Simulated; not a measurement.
# Single-point calculation of C₂H₄Cl₂Si

The run: single-point calculation of C₂H₄Cl₂Si. Method and program: RKS BLYP-d4/STO-3G.

Some settings of this run were made unusual or wrong on purpose. The geometry comes from this level: PBE0-D4/def2-TZVP.

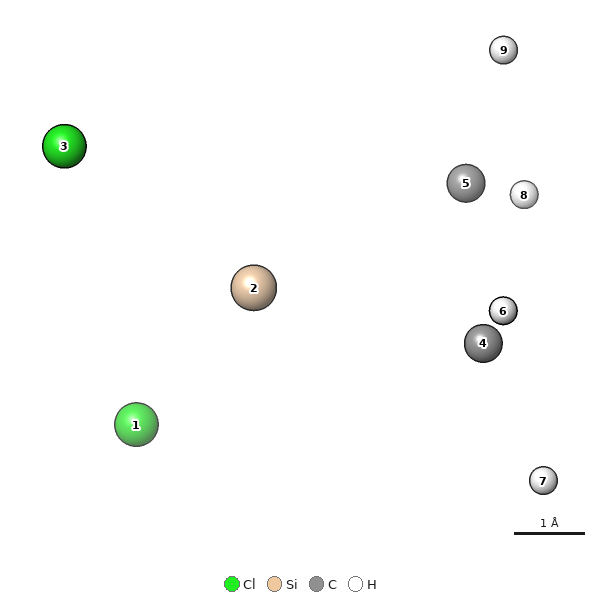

The input geometry (ball-and-stick view, seen at a tilt; atoms are numbered from 1 in the order of the input). Sticks are drawn by distance; a stretched bond gets none, so the picture shows separate pieces.

### What the run reported

```tsv
quantity	value
outcome	converged
total energy	−34636.1250 eV
mean-field energy	−34635.7756 eV
dispersion energy	−0.3494 eV
SCF solution under orbital rotations	stable
hardware	4 threads of Arm Neoverse V1, 23 GiB of memory available, shared host
wall time	4.4 s (CPU time 16 s)
peak memory	0.47 GiB
```

### Diagnosis

This input holds a deliberate fault: the coordinates are scaled as if typed in the wrong unit. The run converged all the same; its numbers are those of the faulty input and shouldn't be used.

### Input
```yaml
crystal:
  periodic: [false, false, false]
  atoms:
    - {symbol: Cl, position_ang: [0.541467, -4.242290, -2.305598]}
    - {symbol: Si, position_ang: [1.065081, -1.690163, -0.195027]}
    - {symbol: Cl, position_ang: [4.239567, -2.663563, 2.275474]}
    - {symbol: C, position_ang: [0.226008, 1.682181, -1.050611]}
    - {symbol: C, position_ang: [-1.537800, 0.334663, 1.013255]}
    - {symbol: H, position_ang: [1.509194, 2.947628, -0.375720]}
    - {symbol: H, position_ang: [-0.426631, 2.139046, -3.124311]}
    - {symbol: H, position_ang: [-3.505892, -0.015642, 0.573293]}
    - {symbol: H, position_ang: [-1.545824, 1.123710, 2.964127]}
basis:
  gaussian: {orbitals: STO-3G}
hamiltonian: {xc: {name: BLYP}, dispersion: d4}
scf: {lower_state_search: full}
```

Launched with:
```bash
dft run in.yaml --threads 4 --pin off --events-out ev --progress --plain --max-ram 10444MiB
```

### Log
```
Functional definition: BLYP
  name "BLYP"
  cite "Becke, Phys. Rev. A 38, 3098 (1988) doi:10.1103/PhysRevA.38.3098"
  cite "Lee, Yang & Parr, Phys. Rev. B 37, 785 (1988) doi:10.1103/PhysRevB.37.785"
  parameter beta = 0.0042
  parameter a = 0.04918
  parameter b = 0.132
  parameter c = 0.2533
  parameter d = 0.349
  exchange = b88_x(beta = beta)
  correlation = lyp_c(a = a, b = b, c = c, d = d)
449 factors; integrals over basis functions are off by at most 2.3e-5 eV
mean field evaluation 1: about -34608.2232 eV, gradient 5.8e1 eV
mean field evaluation 2: about -34608.1430 eV, gradient 5.8e1 eV
mean field evaluation 4: about -34342.6620 eV, gradient 1.2e2 eV
mean field evaluation 8: about -34634.4252 eV, gradient 1.1e1 eV
mean field evaluation 16: about -34635.7752 eV, gradient 4.6e-3 eV
mean field evaluation 32: about -34616.7511 eV, gradient 3.6e1 eV
mean field evaluation 64: about -34635.7690 eV, gradient 4.1e-2 eV
mean field evaluation 96: about -34635.7637 eV, gradient 5.7e-2 eV
mean field evaluation 128: about -34617.3888 eV, gradient 4.5e1 eV
mean field evaluation 160: about -34635.7230 eV, gradient 4.3e-1 eV
mean field evaluation 192: about -34635.7271 eV, gradient 2.5e0 eV
mean field evaluation 224: about -34635.7501 eV, gradient 3.1e-2 eV
mean field -34635.77518897 eV, -1272.8412612230 hartree, gradient 2.4e-6 eV, S^2 0.000000; 9 other end points of the search recorded, 0 dependent functions left out
reference -34635.77561878 eV, -1272.8412770181 hartree; 32, 32 occupied and 9, 9 virtual orbitals, 449 factors
Total energy: -34636.12504299 eV, -1272.8541181211 hartree
```
